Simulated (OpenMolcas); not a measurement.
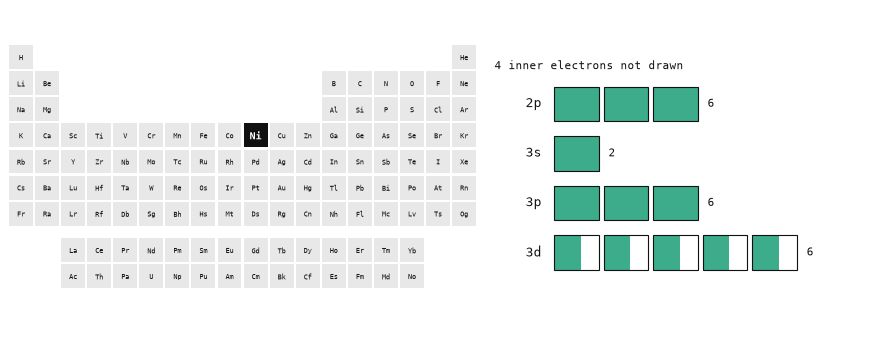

Fig. 1: Left, the place of nickel in the periodic table; right, the outer shells of the leading configuration of the lowest level: a box for each of the 2l + 1 orbitals, shaded by the share of the shell that is filled, with the electron count at the right.

## Multiconfigurational calculation: Ni⁴⁺ (part 1 of 2)

Ni⁴⁺, among 6 point charges of −1.6 e at 1.67 Å, trigonal antiprism (D3d), axial distortion 1.16, whose field is part of the energies. Computed at this level: state-averaged CASSCF, active space 6 electrons in the shell 3d, basis ANO-RCC-VDZP, DKH2 scalar Hamiltonian, spin-orbit coupling by RASSI with atomic mean-field integrals (OpenMolcas).

## Output (extracts)
```
--- SEWARD ---
Basis set label: NI.ANO-RCC...5S4P2D1F.

      Electronic valence basis set:
      ------------------
      Associated Effective Charge  28.000000 au
      Associated Actual Charge     28.000000 au
      Nuclear Model: Point charge

      Shell  nPrim  nBasis  Cartesian Spherical Contaminant
         s      21       5        X
         p      15       4        X
         d      10       2                 X
         f       6       1                 X
                  Relativistic Douglas-Kroll-Hess integrals:
                    - DKH order of Hamiltonian: 2
                    - DKH order of Properties : 0
                  Atomic mean-field integrals
--- RASSCF ---
Wave function specifications:
      -----------------------------

      Number of closed shell electrons          18
      Number of electrons in active shells       6
      Max number of holes in RAS1 space          0
      Max nr of electrons in RAS3 space          0
      Number of inactive orbitals                9
      Number of active orbitals                  5
      Number of secondary orbitals              20
      Spin quantum number                      2.0
      State symmetry                             1
Orbital specifications:
      -----------------------

      Symmetry species                           1   2
                                                ag  au
      Frozen orbitals                            0   0
      Inactive orbitals                          3   6
      Active orbitals                            5   0
      RAS1 orbitals                              0   0
      RAS2 orbitals                              5   0
      RAS3 orbitals                              0   0
      Secondary orbitals                         7  13
      Deleted orbitals                           0   0
      Number of basis functions                 15  19
      Number of CSFs                             5
      Number of root(s) required                 5
      Iter CI   SX   CI       RASSCF       Energy    max ROT     max BLB   max BLB  Level Ln srch  Step   QN
          iter iter root      energy       change     param      element    value   shift minimum  type update
 Nr of preliminary CI iterations:   1
      Total energies have been shifted. Add                -1000.00 au
        1   1    6    0  -526.29995217    0.00E+00  -2.09E-01*   8  15 1  8.57E-01*  0.00   0.00    SX    NO
        2   1    7    0  -527.12732378   -8.27E-01* -4.57E-02    6  12 2  4.14E-01*  0.02   0.00    SX    NO
        3   1    7    0  -527.16437882   -3.71E-02*  3.47E-02    5  11 2 -1.03E-01*  0.00   0.00    SX    NO
        4   1    7    0  -527.17203554   -7.66E-03* -1.96E-02    6  12 2  7.82E-02*  0.00   0.00    SX    NO
        5   1    6    0  -527.17446513   -2.43E-03* -7.30E-03    5  11 2 -4.45E-02*  0.00   0.62    QN   YES
        6   1    6    0  -527.17592373   -1.46E-03* -3.65E-04    5  11 2 -1.40E-03*  0.00   1.04    QN   YES
        7   1    4    0  -527.17592628   -2.56E-06*  4.15E-05    6  12 2  6.68E-05   0.00   1.00    QN   YES
        8   1    4    0  -527.17592628   -2.21E-09   1.50E-05    6  10 1 -1.42E-05   0.00   0.83    QN   YES
      Convergence after  8 iterations
        9   1    4    0  -527.17592628   -2.94E-10   1.50E-05    6  12 2 -2.44E-06   0.00   0.83    QN   YES
      Natural orbitals and occupation numbers for root  1
      sym 1:   1.000000   1.000000   2.000000   1.000000   1.000000
      Natural orbitals and occupation numbers for root  2
      sym 1:   1.000000   1.000000   1.000000   2.000000   1.000000
      Natural orbitals and occupation numbers for root  3
      sym 1:   1.000000   1.000000   1.000000   1.000000   2.000000
::    RASSCF root number  1 Total energy:  -1527.19826901
::    RASSCF root number  2 Total energy:  -1527.18479774
::    RASSCF root number  3 Total energy:  -1527.18479773
::    RASSCF root number  4 Total energy:  -1527.15588350
::    RASSCF root number  5 Total energy:  -1527.15588345
--- RASSCF ---
Wave function specifications:
      -----------------------------

      Number of closed shell electrons          18
      Number of electrons in active shells       6
      Max number of holes in RAS1 space          0
      Max nr of electrons in RAS3 space          0
      Number of inactive orbitals                9
      Number of active orbitals                  5
      Number of secondary orbitals              20
      Spin quantum number                      1.0
      State symmetry                             1
Orbital specifications:
      -----------------------

      Symmetry species                           1   2
                                                ag  au
      Frozen orbitals                            0   0
      Inactive orbitals                          3   6
      Active orbitals                            5   0
      RAS1 orbitals                              0   0
      RAS2 orbitals                              5   0
      RAS3 orbitals                              0   0
      Secondary orbitals                         7  13
      Deleted orbitals                           0   0
      Number of basis functions                 15  19
      Number of CSFs                            45
      Number of root(s) required                45
      Iter CI   SX   CI       RASSCF       Energy    max ROT     max BLB   max BLB  Level Ln srch  Step   QN
          iter iter root      energy       change     param      element    value   shift minimum  type update
 Nr of preliminary CI iterations:   1
      Total energies have been shifted. Add                -1000.00 au
        1   1    7    0  -526.97290112    0.00E+00   7.95E-03    4  11 1 -2.15E-02*  0.00   0.00    SX    NO
        2   1    6    0  -526.97353829   -6.37E-04*  3.19E-03    6  11 2 -1.95E-02*  0.00   0.00    SX    NO
        3   1    6    0  -526.97366134   -1.23E-04* -2.15E-03    5  10 2  9.49E-03*  0.00   0.00    SX    NO
        4   1    6    0  -526.97370498   -4.36E-05* -1.29E-03    5  10 2 -6.10E-03*  0.00   0.00    SX    NO
        5   1    6    0  -526.97372136   -1.64E-05* -4.91E-04    5  10 2  3.69E-03*  0.00   0.62    QN   YES
        6   1    3    0  -526.97373111   -9.75E-06*  1.30E-06    6  11 2  5.80E-06   0.00   1.00    QN   YES
        7   1    3    0  -526.97373111   -4.23E-11  -5.47E-07    6  10 1 -3.86E-07   0.00   0.98    QN   YES
      Convergence after  7 iterations
        8   1    3    0  -526.97373111    1.82E-12  -5.47E-07    6  10 1  1.30E-07   0.00   0.98    QN   YES
      Natural orbitals and occupation numbers for root  1
      sym 1:   0.632975   0.632981   1.456474   1.821102   1.456469
      Natural orbitals and occupation numbers for root  2
      sym 1:   0.871838   0.598261   1.432535   1.325133   1.772233
      Natural orbitals and occupation numbers for root  3
      sym 1:   0.602238   0.868072   1.460868   1.766524   1.302299
::    RASSCF root number  1 Total energy:  -1527.06339013
::    RASSCF root number  2 Total energy:  -1527.06164140
::    RASSCF root number  3 Total energy:  -1527.06164140
::    RASSCF root number  4 Total energy:  -1527.05788410
::    RASSCF root number  5 Total energy:  -1527.05788409
::    RASSCF root number  6 Total energy:  -1527.05434490
::    RASSCF root number  7 Total energy:  -1527.04888017
::    RASSCF root number  8 Total energy:  -1527.04888016
::    RASSCF root number  9 Total energy:  -1527.04335222
::    RASSCF root number 10 Total energy:  -1527.04335221
::    RASSCF root number 11 Total energy:  -1527.04101462
::    RASSCF root number 12 Total energy:  -1527.03515750
::    RASSCF root number 13 Total energy:  -1527.03515750
::    RASSCF root number 14 Total energy:  -1527.03355770
::    RASSCF root number 15 Total energy:  -1527.02988545
::    RASSCF root number 16 Total energy:  -1527.02535925
::    RASSCF root number 17 Total energy:  -1527.02535924
::    RASSCF root number 18 Total energy:  -1527.02181125
::    RASSCF root number 19 Total energy:  -1527.01753462
::    RASSCF root number 20 Total energy:  -1527.01744972
::    RASSCF root number 21 Total energy:  -1527.01744971
::    RASSCF root number 22 Total energy:  -1527.01683459
::    RASSCF root number 23 Total energy:  -1527.01600803
::    RASSCF root number 24 Total energy:  -1527.01600803
::    RASSCF root number 25 Total energy:  -1527.00413987
::    RASSCF root number 26 Total energy:  -1527.00413985
::    RASSCF root number 27 Total energy:  -1526.99727832
::    RASSCF root number 28 Total energy:  -1526.99727831
::    RASSCF root number 29 Total energy:  -1526.99674927
::    RASSCF root number 30 Total energy:  -1526.99496678
--- RASSCF ---
Wave function specifications:
      -----------------------------

      Number of closed shell electrons          18
      Number of electrons in active shells       6
      Max number of holes in RAS1 space          0
      Max nr of electrons in RAS3 space          0
      Number of inactive orbitals                9
      Number of active orbitals                  5
      Number of secondary orbitals              20
      Spin quantum number                      0.0
      State symmetry                             1
Orbital specifications:
      -----------------------

      Symmetry species                           1   2
                                                ag  au
      Frozen orbitals                            0   0
      Inactive orbitals                          3   6
      Active orbitals                            5   0
      RAS1 orbitals                              0   0
      RAS2 orbitals                              5   0
      RAS3 orbitals                              0   0
      Secondary orbitals                         7  13
      Deleted orbitals                           0   0
      Number of basis functions                 15  19
      Number of CSFs                            50
      Number of root(s) required                50
      Iter CI   SX   CI       RASSCF       Energy    max ROT     max BLB   max BLB  Level Ln srch  Step   QN
          iter iter root      energy       change     param      element    value   shift minimum  type update
 Nr of preliminary CI iterations:   1
      Total energies have been shifted. Add                -1000.00 au
        1   1    6    0  -526.87304865    0.00E+00   4.06E-03    6  14 1  1.04E-02*  0.00   0.00    SX    NO
        2   1    6    0  -526.87320788   -1.59E-04* -1.73E-03    6  11 2 -9.76E-03*  0.00   0.00    SX    NO
        3   1    6    0  -526.87323863   -3.07E-05* -1.16E-03    6  11 2  4.77E-03*  0.00   0.00    SX    NO
        4   1    6    0  -526.87324964   -1.10E-05* -6.96E-04    6  11 2 -3.08E-03*  0.00   0.00    SX    NO
        5   1    6    0  -526.87325378   -4.14E-06* -2.65E-04    6  11 2  1.87E-03*  0.00   0.62    QN   YES
        6   1    3    0  -526.87325627   -2.49E-06*  3.82E-07    6  14 1  1.40E-06   0.00   1.00    QN   YES
        7   1    2    0  -526.87325627   -4.55E-13  -1.03E-07    5  10 2 -1.75E-07   0.00   0.38    QN   YES
      Convergence after  7 iterations
        8   1    2    0  -526.87325627   -3.41E-12  -1.03E-07    7  10 1  2.07E-08   0.00   0.38    QN   YES
      Natural orbitals and occupation numbers for root  1
      sym 1:   0.306334   0.306334   1.729535   1.928262   1.729535
      Natural orbitals and occupation numbers for root  2
      sym 1:   0.674736   0.674735   1.336720   1.977091   1.336718
      Natural orbitals and occupation numbers for root  3
      sym 1:   0.828000   0.368853   1.684769   1.871323   1.247055
::    RASSCF root number  1 Total energy:  -1527.01021736
::    RASSCF root number  2 Total energy:  -1527.00569299
::    RASSCF root number  3 Total energy:  -1526.99566924
::    RASSCF root number  4 Total energy:  -1526.99566923
::    RASSCF root number  5 Total energy:  -1526.99304213
::    RASSCF root number  6 Total energy:  -1526.98844328
::    RASSCF root number  7 Total energy:  -1526.98844326
::    RASSCF root number  8 Total energy:  -1526.98008214
::    RASSCF root number  9 Total energy:  -1526.98008211
::    RASSCF root number 10 Total energy:  -1526.97532933
::    RASSCF root number 11 Total energy:  -1526.97532932
::    RASSCF root number 12 Total energy:  -1526.97506989
::    RASSCF root number 13 Total energy:  -1526.97396465
::    RASSCF root number 14 Total energy:  -1526.96538007
::    RASSCF root number 15 Total energy:  -1526.96525669
::    RASSCF root number 16 Total energy:  -1526.96337691
::    RASSCF root number 17 Total energy:  -1526.96337689
::    RASSCF root number 18 Total energy:  -1526.95981008
::    RASSCF root number 19 Total energy:  -1526.95981007
::    RASSCF root number 20 Total energy:  -1526.95488436
::    RASSCF root number 21 Total energy:  -1526.95246529
::    RASSCF root number 22 Total energy:  -1526.95246528
::    RASSCF root number 23 Total energy:  -1526.93567071
::    RASSCF root number 24 Total energy:  -1526.93279017
::    RASSCF root number 25 Total energy:  -1526.93279014
::    RASSCF root number 26 Total energy:  -1526.90735010
::    RASSCF root number 27 Total energy:  -1526.90735008
::    RASSCF root number 28 Total energy:  -1526.90476726
::    RASSCF root number 29 Total energy:  -1526.90121675
::    RASSCF root number 30 Total energy:  -1526.89657809
```

(Continued in part 2.) Outcome of the run: converged.

Cost: the OpenMolcas run behind this needed 23 s (wall time) on one thread (processor not recorded).
